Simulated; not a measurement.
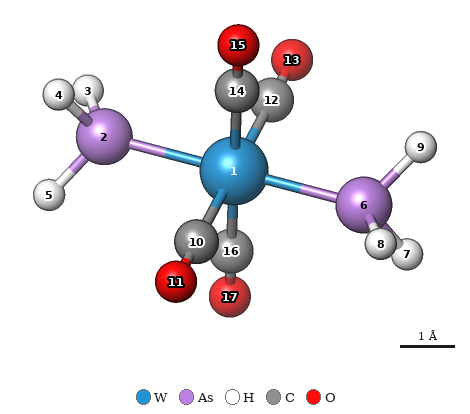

The input geometry (ball-and-stick view, seen at a tilt; atoms are numbered from 1 in the order of the input). Sticks mark near contacts. Bond lengths as drawn: As–H 1.52 Å, As–W 2.56 Å, C–O 1.16 Å and C–W 2.05 Å.

**Run report: C4H6As2O4W, single-point calculation**

System: C4H6As2O4W (trans-W(AsH3)2(CO)4).
Method: RKS PBE0-D4/def2-TZVP.

The geometry comes from this level: r2SCAN-D4/def2-SVP.

**What the program printed**
```
Functional definition: PBE0
  name "PBE0"
  cite "Adamo & Barone, J. Chem. Phys. 110, 6158 (1999) doi:10.1063/1.478522"
  cite "Perdew, Burke & Ernzerhof, Phys. Rev. Lett. 77, 3865 (1996) doi:10.1103/PhysRevLett.77.3865"
  parent pbe
  parameter a = 0.25
  parameter kappa = 0.804
  parameter beta = 0.06672455060314922
  exchange = (1 - a)*pbe_x(kappa = kappa, mu = beta*pi^2/3) + a*exact_x
  correlation = pbe_c(beta = beta)
these checks for a lower state are left out or cut short: starts
2834 factors; their error is unknown
mean field evaluation 1: about -135913.0018 eV, gradient 2.7e2 eV
mean field evaluation 2: about -135920.6781 eV, gradient 8.1e0 eV
mean field evaluation 4: about -135921.3846 eV, gradient 6.2e-1 eV
mean field evaluation 8: about -135921.3851 eV, gradient 1.8e-5 eV
mean field -135921.38507475 eV, -4995.0187706731 hartree, gradient 1.8e-5 eV, S^2 0.000000; 0 other end points of the search recorded, 0 dependent functions left out
reference -135921.38511745 eV, -4995.0187722423 hartree; 71, 71 occupied and 349, 349 virtual orbitals, 2834 factors
Total energy: -135922.03352127 eV, -4995.0426006433 hartree
Checks for a lower state left out: starts
```

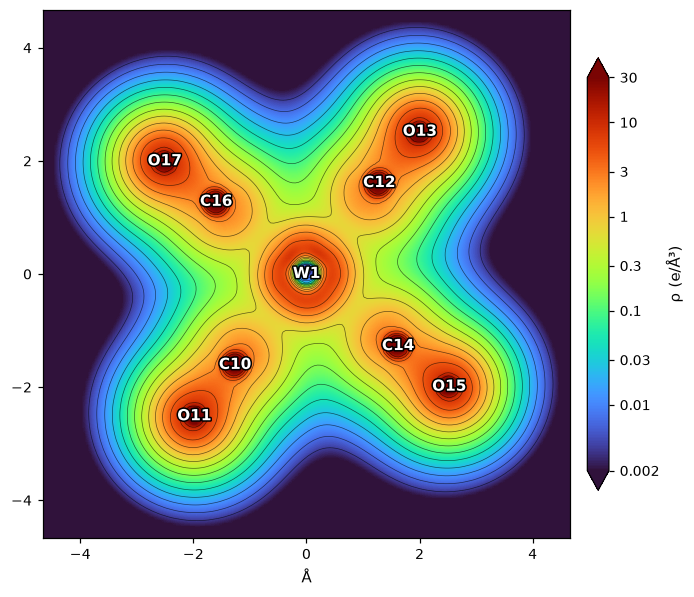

Total electron density on the plane of atoms C12, W1 and C16. The section cuts through W, C and O sites. C–O (1.16 Å): ρ is about 3.9 e/Å³ halfway.

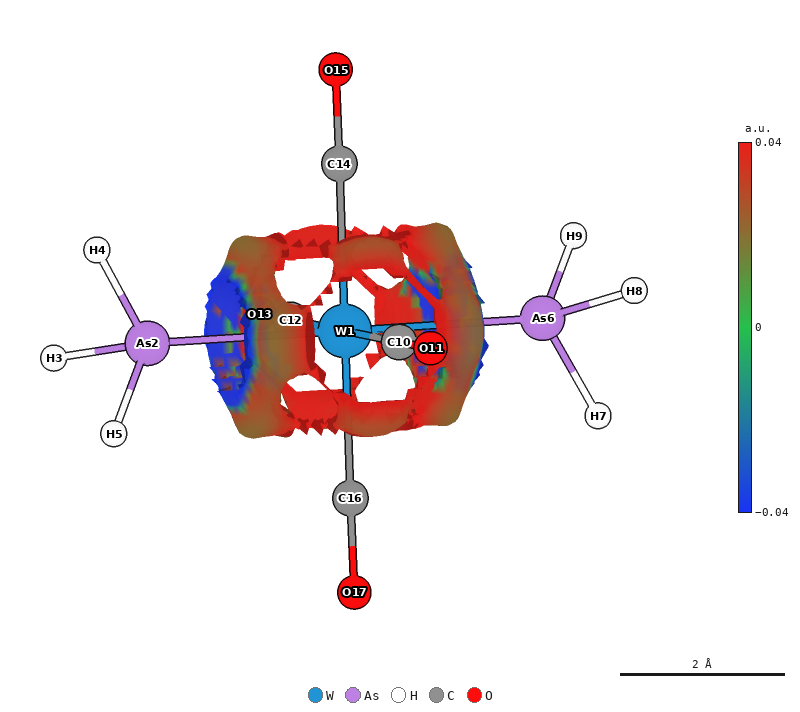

Non-covalent interaction (NCI) plot: the surface where the reduced density gradient is 0.5, for densities under 0.05 a.u., coloured by sign(λ₂)ρ; seen at a tilt.

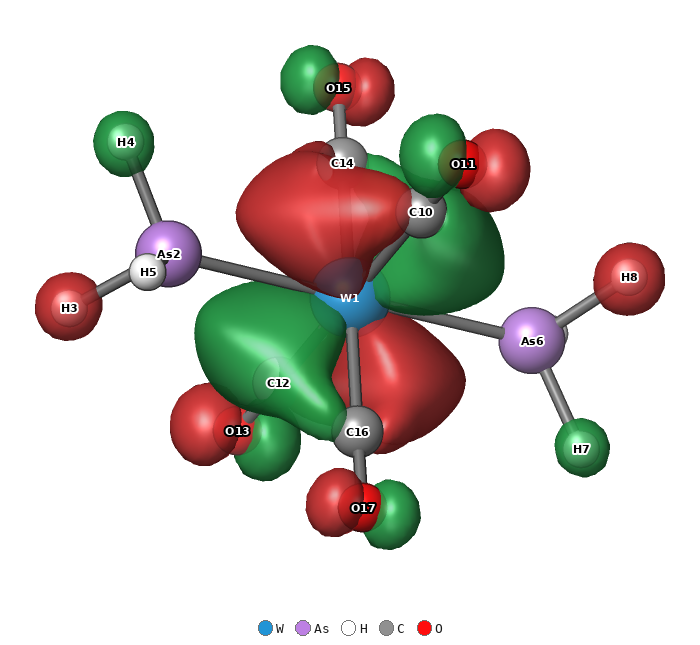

The HOMO at ±0.1 Å⁻³ᐟ² (green and red are the two phases), seen at a tilt. It lies mainly on W1 (45 %). Its energy is −6.08 eV.

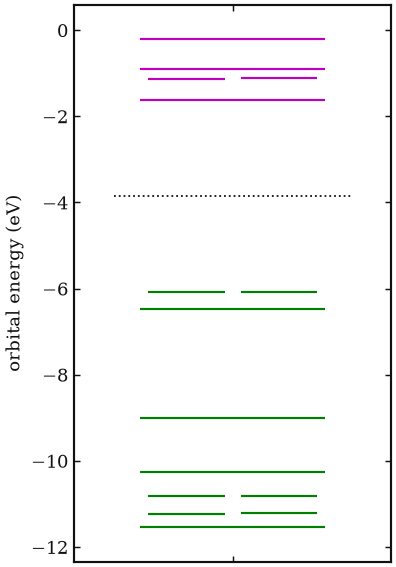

Orbital energies near the frontier; the dotted line parts filled from empty levels, and levels within 0.02 eV of each other stand side by side. Highest filled −6.08 eV, lowest empty −1.62 eV, 4.46 eV apart.

This output came from the following input.

**Input**
```yaml
crystal:
  periodic: [false, false, false]
  atoms:
    - {symbol: W, position_ang: [-0.002337, -0.002420, -0.000001]}
    - {symbol: As, position_ang: [-0.006901, -0.001710, 2.557705]}
    - {symbol: H, position_ang: [-1.292971, -0.215821, 3.331041]}
    - {symbol: H, position_ang: [0.457182, 1.218982, 3.327202]}
    - {symbol: H, position_ang: [0.824461, -1.012713, 3.321412]}
    - {symbol: As, position_ang: [0.008628, 0.002964, -2.557700]}
    - {symbol: H, position_ang: [-0.300796, -1.260655, -3.335635]}
    - {symbol: H, position_ang: [1.263525, 0.374816, -3.322433]}
    - {symbol: H, position_ang: [-0.933849, 0.911115, -3.321568]}
    - {symbol: C, position_ang: [2.050099, -0.009794, 0.013884]}
    - {symbol: O, position_ang: [3.206942, -0.013014, 0.009946]}
    - {symbol: C, position_ang: [-2.054820, 0.006158, -0.013001]}
    - {symbol: O, position_ang: [-3.211549, 0.011706, -0.008259]}
    - {symbol: C, position_ang: [0.005474, 2.050131, -0.004459]}
    - {symbol: O, position_ang: [0.010439, 3.206963, 0.002463]}
    - {symbol: C, position_ang: [-0.009852, -2.054994, 0.003592]}
    - {symbol: O, position_ang: [-0.013665, -3.211706, -0.004190]}
basis:
  gaussian: {orbitals: def2-TZVP, initial_orbitals: start.molden}
hamiltonian: {xc: pbe0, dispersion: d4}
scf: {omitted_lower_state_checks: [starts]}
output: {orbitals: {seedname: orbitals}}
```

Run as:
```bash
dft run in.yaml --threads 4 --pin off --events-out ev --progress --plain --max-ram 6963MiB
```

**Summary**

- outcome: converged
- total energy: −135922.0335 eV
- mean-field energy: −135921.3851 eV
- dispersion energy: −0.6484 eV
- SCF solution under orbital rotations: stable
- HOMO: −6.08 eV
- LUMO: −1.62 eV
- hardware: 4 threads of Intel Xeon, 15 GiB of memory available, shared host
- wall time: 20 s (CPU time 74 s)
- peak memory: 2.6 GiB
